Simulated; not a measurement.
## Lattice dynamics of SrNbO3 (Pm-3m)

Wanted: phonon frequencies of SrNbO3 (Pm-3m) and what follows from them.

Program: an electronic-structure code. Level of theory: DFT PBEsol, scalar-relativistic, plane waves, PAW; PAW set soft_1. Results are calculated unless marked as measured.

## Step 1: Set-up

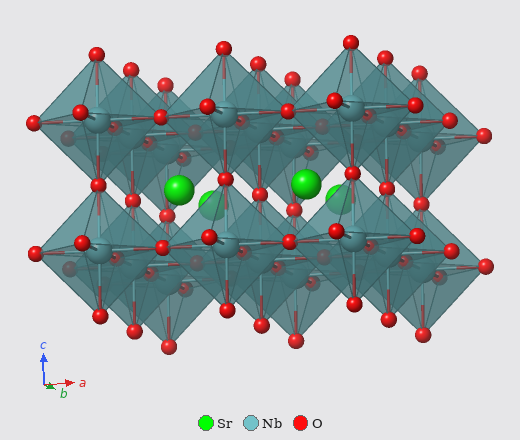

Start, viewed slightly off an axis; strontium green, niobium teal, oxygen red. 2×2×1 cells are drawn. Some periodic images of atoms are drawn too.

## Step 2: Bringing the structure to rest

Harmonic phonons are second derivatives at a point where the forces vanish, and they are wanted at zero stress, so atoms and cell are relaxed first.

input.yaml reads:

```yaml
crystal:
  lattice:
    - [4.0696897567, 0.0, 0.0]
    - [0.0, 4.0696897567, 0.0]
    - [0.0, 0.0, 4.0696897567]
  atoms:
    - { symbol: Sr, position: [0.5, 0.5, 0.5] }
    - { symbol: Nb, position: [0.0, 0.0, 0.0] }
    - { symbol: O, position: [0.0, 0.5, 0.0] }
    - { symbol: O, position: [0.0, 0.0, 0.5] }
    - { symbol: O, position: [0.5, 0.0, 0.0] }
kpoints:
  mp_grid: { grid: [10, 10, 10] }
hamiltonian:
  xc: pbesol
  pseudopotentials: { kind: paw, paw: { folder: soft_1 }, xc_functional: pbe }
scf:
  occupations: { method: gaussian, width: 0.1 }
output:
  forces: true
  stress: true
  eigenvalues: true
relax:
  adjacent_minimum: "off"
  f_tol: 0.005
  max_steps: 80
  cell: { stress_tol: 0.05 }
```

Launch:

```console
$ dft run input.yaml --threads 4 --pin off --max-ram 10240MiB --backend cpu --events-out ev --progress --plain --runs-dir out
```

Numbers of over 12 decimals in the logs are rounded to 6 here.

The log of the run:

```text
Engine: dft, x86_64-unknown-linux-gnu
Pseudopotentials: kind: paw
Pseudopotential: Sr, paw, valence charge 10, recommended cutoff 420 eV (normal), soft_1/Sr.paw
Pseudopotential: Nb, paw, valence charge 13, recommended cutoff 420 eV (normal), soft_1/Nb.paw
Pseudopotential: O, paw, valence charge 6, recommended cutoff 420 eV (normal), soft_1/O.paw
Functional definition: PBEsol
  exchange = pbesol_x
  correlation = pbesol_c
Crystal: 5 atoms, lattice volume = 67.404 Å³
Basis set: ecut = 420 eV, 1357 PW (Γ), exchange–correlation on 60×60×60 points (8 copies of the dense FFT grid, shifted against one another)
Bands: 26, of which v1, the nominal top of the filled ones, is band 21 counted from 1 (20 counted from 0)
Symmetry: 48 space group operations
Space group: Pm-3m (ITA 221), of the structure as read, at distance tolerance 4.1e-5 Å
k-points: 56 of 1000
Non-local potential: Sr, projectors of the file, l = 0: 3, l = 1: 2, l = 2: 2
Non-local potential: Nb, projectors of the file, l = 0: 3, l = 1: 2, l = 2: 2, l = 3: 1
Non-local potential: O, projectors of the file, l = 0: 2, l = 1: 2, l = 2: 1
PAW form: soft (Blöchl's): semilocal exchange-correlation on the pseudo side does not see the compensation charge
PAW frozen core: Sr, regenerated for the run's functional, and the local potential with it (the file was generated under x = pbe(κ = 0.804, μ = 0.219515), c = pbe(β = 0.066725))
PAW frozen core: Nb, regenerated for the run's functional, and the local potential with it (the file was generated under x = pbe(κ = 0.804, μ = 0.219515), c = pbe(β = 0.066725))
PAW frozen core: O, regenerated for the run's functional, and the local potential with it (the file was generated under x = pbe(κ = 0.804, μ = 0.219515), c = pbe(β = 0.066725))
PAW one-centre angular grid: Sr, 110 points (default); XC on 64 Gauss nodes
PAW one-centre angular grid: Nb, 590 points (default); XC on 64 Gauss nodes
PAW one-centre angular grid: O, 110 points (default); XC on 64 Gauss nodes
Initial density: superposition of atomic densities (chi_scale 0.1, normalization cell, long waves kept (reshape's long-wave potential 0.00 eV rms))
Initial wavefunctions: pseudopotential atomic-orbital guess
Functional: x = pbesol(κ = 0.804, μ = 0.123457), c = pbesol(β = 0.046)
SCF iter   1: F=—  HF=-9677.811881 eV  |F-HF|=—  |Δ(HF+E_count)|=         —  Δρ=5.75e-2  dr2=2.57e0  ethr=3.10e-3  ⟨swp⟩=7.5  Hψ=18330  notcnv=0
automatic band count: the SCF goes on with 31 bands, as 26 were too few: the levels above may hold too much charge
preconditioner: auto → Kerker (q_TF=auto, 2.511 Å⁻¹)  [metal: Δε(μ)=0.073 eV  Ē_g=14.560 eV  σ=0.100 eV  W_gap=0.39  n_scr=18 (ndim 8)  ℏωp=25.2 eV  f_vac=0.000  D(μ)=1.52/eV (n_scr^D=6)]
SCF iter   2: F=—  HF=-9677.399601 eV  |F-HF|=—  |Δ(HF+E_count)|=   4.12e-1  Δρ=3.18e-2  dr2=9.04e-1  ethr=3.10e-3  ⟨swp⟩=2.1  Hψ=2640  notcnv=0  defer=133
SCF iter   3: F=—  HF=-9677.162763 eV  |F-HF|=—  |Δ(HF+E_count)|=   2.37e-1  Δρ=6.70e-3  dr2=4.48e-2  ethr=2.21e-3  ⟨swp⟩=3.0  Hψ=3108  notcnv=0  defer=137
SCF iter   4: F=—  HF=-9677.155608 eV  |F-HF|=—  |Δ(HF+E_count)|=   7.15e-3  Δρ=2.68e-3  dr2=5.19e-3  ethr=1.09e-4  ⟨swp⟩=2.3  Hψ=2961  notcnv=0  defer=172
SCF iter   5: F=—  HF=-9677.154806 eV  |F-HF|=—  |Δ(HF+E_count)|=   8.02e-4  Δρ=4.75e-4  dr2=2.01e-4  ethr=1.27e-5  ⟨swp⟩=2.7  Hψ=2625  notcnv=0  defer=170
SCF iter   6: F=—  HF=-9677.154825 eV  |F-HF|=—  |Δ(HF+E_count)|=   1.92e-5  Δρ=9.72e-5  dr2=7.29e-6  ethr=4.91e-7  ⟨swp⟩=2.1  Hψ=2221  notcnv=0  defer=170
SCF iter   7: F=—  HF=-9677.154890 eV  |F-HF|=—  |Δ(HF+E_count)|=   6.45e-5  Δρ=1.99e-5  dr2=3.23e-7  ethr=1.78e-8  ⟨swp⟩=2.2  Hψ=2549  notcnv=0  defer=169
SCF iter   8: F=-9677.154890 eV  HF=-9677.154890 eV  |F-HF|=5.08e-9  |Δ(HF+E_count)|=   2.52e-7  Δρ=6.33e-6  dr2=4.92e-8  ethr=2.44e-10  ⟨swp⟩=12.0  Hψ=9114  notcnv=0
SCF 1 converged in 8 iterations: F = -9677.154890 eV  dr2 = 4.92e-8
  greatest PAW one-centre occupation: 0.998 electrons in one spin orbital (limit 2), on the Nb atom at site 1 (counted from 0), in its partial waves of l = 0
relax step   1: F+E_penalty+E_count = -9677.15489022 eV  Δ(F+E_penalty+E_count) = +0.000e0 eV  max|allowed force component| = 5.317e-29 eV/Å  Δτ_max = 0.0000 Å  P = -6.605 GPa  Ω = 67.404 Å³  (8 SCF iters, dr2 threshold 1.00e-7 eV, accepted)
Crystal: 5 atoms, lattice volume = 64.256 Å³
Basis set: ecut = 420 eV, 1237 PW (Γ), exchange–correlation on 60×60×60 points (8 copies of the dense FFT grid, shifted against one another)
Bands: 31, of which v1, the nominal top of the filled ones, is band 21 counted from 1 (20 counted from 0)
Initial density: handed on by an earlier stage of this run
Initial wavefunctions: those handed on with the density
iter 1 solved again at ethr=2.79e-5 eV; its pass at ethr=3.10e-3 eV (dr2=1.14e-2 eV) is discarded
SCF iter   1: F=—  HF=-9677.212423 eV  |F-HF|=—  |Δ(HF+E_count)|=         —  Δρ=5.60e-3  dr2=1.19e-2  ethr=2.79e-5  ⟨swp⟩=1.2  Hψ=8410  notcnv=0
preconditioner: auto → Kerker (q_TF=auto, 2.531 Å⁻¹)  [metal: Δε(μ)=0.038 eV  Ē_g=14.923 eV  σ=0.100 eV  W_gap=0.21  n_scr=18 (ndim 8)  ℏωp=25.8 eV  f_vac=0.000  D(μ)=1.76/eV (n_scr^D=18)]
SCF iter   2: F=—  HF=-9677.209929 eV  |F-HF|=—  |Δ(HF+E_count)|=   2.49e-3  Δρ=1.96e-3  dr2=1.52e-3  ethr=2.79e-5  ⟨swp⟩=2.0  Hψ=2220  notcnv=0
SCF iter   3: F=—  HF=-9677.209726 eV  |F-HF|=—  |Δ(HF+E_count)|=   2.03e-4  Δρ=9.78e-4  dr2=4.52e-4  ethr=3.72e-6  ⟨swp⟩=1.3  Hψ=1753  notcnv=0
SCF iter   4: F=—  HF=-9677.209741 eV  |F-HF|=—  |Δ(HF+E_count)|=   1.47e-5  Δρ=2.02e-4  dr2=3.65e-5  ethr=1.10e-6  ⟨swp⟩=2.4  Hψ=2882  notcnv=0
SCF iter   5: F=—  HF=-9677.209743 eV  |F-HF|=—  |Δ(HF+E_count)|=   2.62e-6  Δρ=3.76e-5  dr2=9.28e-7  ethr=8.90e-8  ⟨swp⟩=2.1  Hψ=2365  notcnv=0
SCF iter   6: F=-9677.209743 eV  HF=-9677.209743 eV  |F-HF|=1.68e-8  |Δ(HF+E_count)|=   1.38e-7  Δρ=8.49e-6  dr2=4.30e-8  ethr=1.22e-9  ⟨swp⟩=7.2  Hψ=7807  notcnv=0
SCF 2 converged in 6 iterations: F = -9677.209743 eV  dr2 = 4.30e-8
relax step   2: F+E_penalty+E_count = -9677.20974332 eV  Δ(F+E_penalty+E_count) = -5.485e-2 eV  max|allowed force component| = 3.124e-30 eV/Å  Δτ_max = 0.0000 Å  P = +2.041 GPa  Ω = 64.256 Å³  energy of the carried Pulay correction = +6.449e-3 eV  (6 SCF iters, dr2 threshold 5.00e-7 eV, accepted)
Crystal: 5 atoms, lattice volume = 64.972 Å³
Basis set: ecut = 420 eV, 1309 PW (Γ), exchange–correlation on 60×60×60 points (8 copies of the dense FFT grid, shifted against one another)
iter 1 solved again at ethr=2.31e-6 eV; its pass at ethr=3.10e-3 eV (dr2=9.49e-4 eV) is discarded
SCF iter   1: F=—  HF=-9677.212599 eV  |F-HF|=—  |Δ(HF+E_count)|=         —  Δρ=1.37e-3  dr2=7.36e-4  ethr=2.31e-6  ⟨swp⟩=2.0  Hψ=8236  notcnv=0
preconditioner: auto → Kerker (q_TF=auto, 2.527 Å⁻¹)  [metal: Δε(μ)=0.043 eV  Ē_g=14.823 eV  σ=0.100 eV  W_gap=0.24  n_scr=18 (ndim 8)  ℏωp=25.6 eV  f_vac=0.001  D(μ)=1.80/eV (n_scr^D=18)]
SCF iter   2: F=—  HF=-9677.212442 eV  |F-HF|=—  |Δ(HF+E_count)|=   1.57e-4  Δρ=4.71e-4  dr2=8.96e-5  ethr=1.80e-6  ⟨swp⟩=2.0  Hψ=2222  notcnv=0
SCF iter   3: F=—  HF=-9677.212492 eV  |F-HF|=—  |Δ(HF+E_count)|=   5.02e-5  Δρ=2.34e-4  dr2=2.59e-5  ethr=2.19e-7  ⟨swp⟩=1.4  Hψ=1769  notcnv=0
SCF iter   4: F=—  HF=-9677.212489 eV  |F-HF|=—  |Δ(HF+E_count)|=   2.71e-6  Δρ=4.80e-5  dr2=1.99e-6  ethr=6.32e-8  ⟨swp⟩=2.3  Hψ=2895  notcnv=0
SCF iter   5: F=-9677.212490 eV  HF=-9677.212490 eV  |F-HF|=4.04e-10  |Δ(HF+E_count)|=   2.97e-7  Δρ=9.94e-6  dr2=5.97e-8  ethr=1.22e-9  ⟨swp⟩=6.7  Hψ=7393  notcnv=0
the search or the solves at the SCF's close seem to have found levels that the self-consistency loop had missed (the run counts 1). By its estimate they hold under 1e-12 electrons; where the run keeps them, the occupations were computed again with them
SCF 3 converged in 5 iterations: F = -9677.212490 eV  dr2 = 5.97e-8
relax step   3: F+E_penalty+E_count = -9677.21248963 eV  Δ(F+E_penalty+E_count) = -2.746e-3 eV  max|allowed force component| = 1.357e-29 eV/Å  Δτ_max = 0.0000 Å  P = -0.123 GPa  Ω = 64.972 Å³  energy of the carried Pulay correction = +4.954e-3 eV  (5 SCF iters, dr2 threshold 5.00e-7 eV, accepted)
[...]
relax step   4: F+E_penalty+E_count = -9677.21259098 eV  Δ(F+E_penalty+E_count) = -1.014e-4 eV  max|allowed force component| = 6.258e-30 eV/Å  Δτ_max = 0.0000 Å  P = -0.002 GPa  Ω = 64.931 Å³  energy of the carried Pulay correction = +5.040e-3 eV  (4 SCF iters, dr2 threshold 3.78e-8 eV, accepted)
[...]
relax step   5: F+E_penalty+E_count = -9677.20866223 eV  Δ(F+E_penalty+E_count) = +3.929e-3 eV  max|allowed force component| = 5.772e-30 eV/Å  Δτ_max = 0.0000 Å  P = -0.130 GPa  Ω = 64.931 Å³  stress off target by 1.30e-1 GPa  SCF on the basis re-selected at this cell (its energy is not comparable with the rows above)  (6 SCF iters)
[...]
relax step   6: F+E_penalty+E_count = -9677.20877027 eV  Δ(F+E_penalty+E_count) = -1.080e-4 eV  max|allowed force component| = 3.287e-30 eV/Å  Δτ_max = 0.0000 Å  P = -0.000 GPa  Ω = 64.887 Å³  energy of the carried Pulay correction = +9.010e-5 eV  (4 SCF iters, dr2 threshold 4.22e-8 eV, accepted)
iter 1 solved again at ethr=1.02e-5 eV; its pass at ethr=3.10e-3 eV (dr2=4.20e-3 eV) is discarded
SCF iter   1: F=—  HF=-9677.209101 eV  |F-HF|=—  |Δ(HF+E_count)|=         —  Δρ=1.59e-5  dr2=7.66e-8  ethr=1.02e-5  ⟨swp⟩=2.4  Hψ=13034  notcnv=0
eigensolver tolerance schedule: the retry pair's looser diagonalisation over-reported the residual by 54850.67 of it (diagonalisation noise at an unbounded share of the residual, at the tolerance the schedule requests for it); recorded, not acted on — ethr = c·dr2/N_el stays at c = 1.0e-1
SCF iter   2: F=—  HF=-9677.208660 eV  |F-HF|=—  |Δ(HF+E_count)|=   4.40e-4  Δρ=1.23e-5  dr2=6.13e-8  ethr=1.87e-10  ⟨swp⟩=4.2  Hψ=4723  notcnv=0
SCF iter   3: F=—  HF=-9677.208660 eV  |F-HF|=—  |Δ(HF+E_count)|=   8.94e-9  Δρ=6.37e-6  dr2=1.46e-8  ethr=1.50e-10  ⟨swp⟩=1.2  Hψ=1781  notcnv=0
SCF iter   4: F=—  HF=-9677.208660 eV  |F-HF|=—  |Δ(HF+E_count)|=  5.18e-10  Δρ=1.41e-6  dr2=1.38e-9  ethr=3.57e-11  ⟨swp⟩=2.0  Hψ=2210  notcnv=0
SCF iter   5: F=—  HF=-9677.208660 eV  |F-HF|=—  |Δ(HF+E_count)|=  1.51e-10  Δρ=1.52e-6  dr2=7.08e-10  ethr=3.37e-12  ⟨swp⟩=2.0  Hψ=2287  notcnv=0
SCF iter   6: F=—  HF=-9677.208660 eV  |F-HF|=—  |Δ(HF+E_count)|=  2.73e-11  Δρ=6.66e-7  dr2=1.20e-10  ethr=1.73e-12  ⟨swp⟩=2.2  Hψ=2268  notcnv=0
SCF iter   7: F=-9677.208660 eV  HF=-9677.208660 eV  |F-HF|=1.82e-11  |Δ(HF+E_count)|=  5.46e-12  Δρ=3.75e-7  dr2=4.28e-11  ethr=1.00e-12  ⟨swp⟩=4.7  Hψ=5302  notcnv=0
SCF 7 converged in 7 iterations: F = -9677.208660 eV  dr2 = 4.28e-11
relax step   7: F+E_penalty+E_count = -9677.20866032 eV  Δ(F+E_penalty+E_count) = +1.100e-4 eV  max|allowed force component| = 1.657e-30 eV/Å  Δτ_max = 0.0000 Å  P = -0.002 GPa  Ω = 64.887 Å³  stress off target by 2.17e-3 GPa  SCF on the basis re-selected at this cell (its energy is not comparable with the rows above)  (7 SCF iters)
basis re-selected at this cell: Δ(F+E_penalty+E_count) = +1.100e-4 eV, ΔP = -0.002 GPa vs the last step (what re-selecting the basis moved, of the pressure what is left beyond the Pulay correction that the steps carried, after the strain that the cell walked since its last selection, with what the two solves' SCF thresholds leave and, on support functions, any second-order correction that the steps lacked; it is no m [...]
SCF converged after 7 iterations
Free energy (F): -9677.208660 eV
Harris-Foulkes:  -9677.208660 eV  (|F-HF|=1.82e-11)
Internal energy: -9677.199689 eV  (E = F + TS)
E sigma→0 (E₀):  -9677.204175 eV
Entropy (-TS):   -0.008971 eV (-1.794 meV/atom)
Fermi energy:    13.594371 eV
--- Per-component energies (eV) ---
  E_band       = -160.276811
  E_kinetic    = 1114.452366
  E_local      = -2393.927281  (includes V_loc(G=0)·N_el)
  E_nonlocal   = 484.888844
  E_hartree    = 777.693999
  E_xc         = -553.093938
  E_vxc        = -631.117023  (∫ρ·V_xc dr)
  E_paw        = -6135.913970  (= ΣΔE_a)
  E_vpaw       = -289.963859  (= ΣTr[D̂ρ^β])
  E_aug_tail   = 0.002277  (compensation charges beyond the density's cutoff)
  E_ewald      = -2971.730905
  E_core_change = 0.428921  (= ΣΔE_core)
  E_smearing   = -0.008971  (= −TS)
  E_closure    = 0.000000  (closes the sum)
  Σ components = -9677.208660   (vs F -9677.208660, Δ=0.00e0)
--- Forces (eV/Å), atoms counted from 1 ---
  atom   1  Sr     0.00000000    -0.00000000     0.00000000
  atom   2  Nb    -0.00000000     0.00000000     0.00000000
  atom   3  O     -0.00000000     0.00000000     0.00000000
  atom   4  O     -0.00000000     0.00000000     0.00000000
  atom   5  O      0.00000000     0.00000000     0.00000000
  max |Σ_I F_I| component: 1.71e-30 eV/Å
--- Stress (GPa, compression-positive) ---
       -0.002172      -0.000000      -0.000000
       -0.000000      -0.002172      -0.000000
       -0.000000      -0.000000      -0.002172
  P = ⅓ Tr σ = -0.0022 GPa (-0.022 kbar)
--- Band table (eV; the first three rows and the last of 56) ---
  k-point 0: bands = [... 17 lower, 9.5694, 9.5694, 9.5694, 12.3771, 12.3771, 12.3771, 15.2633, 15.2633, ... 6 higher]
  k-point 1: bands = [... 17 lower, 9.2118, 9.5229, 9.5229, 12.4032, 12.6634, 12.6634, 15.4053, 15.4281, ... 6 higher]
  k-point 2: bands = [... 17 lower, 8.5698, 9.4506, 9.4506, 12.4738, 13.3485, 13.3485, 15.7896, 15.8572, ... 6 higher]
  k-point 55: bands = [... 17 lower, 9.9661, 9.9661, 9.9661, 16.3739, 16.3739, 16.3739, 16.5717, 16.5717, ... 6 higher]
--- Relaxed structure (5 steps of the walk, 5 accepted, 2 SCFs on fresh bases) ---
  F+E_penalty+E_count = -9677.20866032 eV   max|allowed force component| = 1.657e-30 eV/Å   (the final SCF, on the basis selected at the relaxed cell)
  cell:  # Å, volume = 64.8868 Å³
    - [4.018391, 0, 0]
    - [0, 4.018391, 0.0]
    - [0, 0.0, 4.018391]
  atoms:
    - { symbol: Sr, position: [0.5, 0.5, 0.5] }
    - { symbol: Nb, position: [0, 0, 0] }
    - { symbol: O, position: [0, 0.5, 0] }
    - { symbol: O, position: [0, 0, 0.5] }
    - { symbol: O, position: [0.5, 0, 0] }
```

Run time: 6.1 s. Hardware: 4 threads of Intel Xeon 6975P-C (Granite Rapids), shared host; peak memory 0.5 GiB; 22 s of CPU time.

This run has no spin polarisation although its electron count is odd.

Relaxation path:

```tsv
step	energy less that of the first step (eV)	largest force component (eV/Å)	pressure (GPa)	volume (Å³)
1	0.0000	0.0000	-6.60	67.40
2	-0.0549	0.0000	2.04	64.26
3	-0.0576	0.0000	-0.12	64.97
4	-0.0577	0.0000	0.00	64.93
5*	-0.0538	0.0000	-0.13	64.93
6	-0.0539	0.0000	0.00	64.89
7*	-0.0538	0.0000	0.00	64.89
```

Relaxation steps marked * repeat the geometry before them on a plane-wave basis chosen anew for their cell, so energy and pressure can jump there.

The run keeps the 48 symmetry operations that it works with, so distortions that break them were not tested.

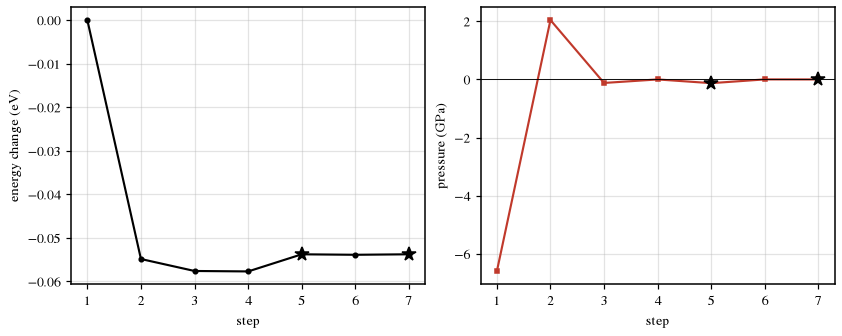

Energy and pressure along the relaxation. Stars mark steps on a basis chosen anew.

```tsv
conventional cell, symmetrised	before	after	change
a (Å)	4.070	4.018	-1.3 %
b (Å)	4.070	4.018	-1.3 %
c (Å)	4.070	4.018	-1.3 %
volume (Å³/atom)	13.48	12.98	-3.7 %
```

Final coordinates:

```cif
data_structure
_symmetry_space_group_name_H-M 'P 1'
_symmetry_Int_Tables_number 1
_cell_length_a 4.0184
_cell_length_b 4.0184
_cell_length_c 4.0184
_cell_angle_alpha 90.000
_cell_angle_beta 90.000
_cell_angle_gamma 90.000
_cell_volume 64.89
loop_
_atom_site_label
_atom_site_type_symbol
_atom_site_fract_x
_atom_site_fract_y
_atom_site_fract_z
_atom_site_occupancy
Sr1 Sr 0.50000 0.50000 0.50000 1
Nb2 Nb 0.00000 0.00000 0.00000 1
O3 O 0.00000 0.50000 0.00000 1
O4 O 0.00000 0.00000 0.50000 1
O5 O 0.50000 0.00000 0.00000 1
```

Numbers from this step:

```
pressure          : -0.002172 GPa
volume per atom   : 12.98 Å³
gap on the k-mesh : 0 eV
```

In this step the volume went from 13.48 to 12.98 Å³/atom.

(Part 1 of 3 ends here.)

[Logs are printed without paths, hosts, clocks, repeated set-up lines and the standing remarks that a program may print on its own settings, such as how far it seeks lower states.]

[Hosts, paths, dates, database ids (printed as entryN), source tags and the programs' standing remarks are cut or masked in the printed files.]
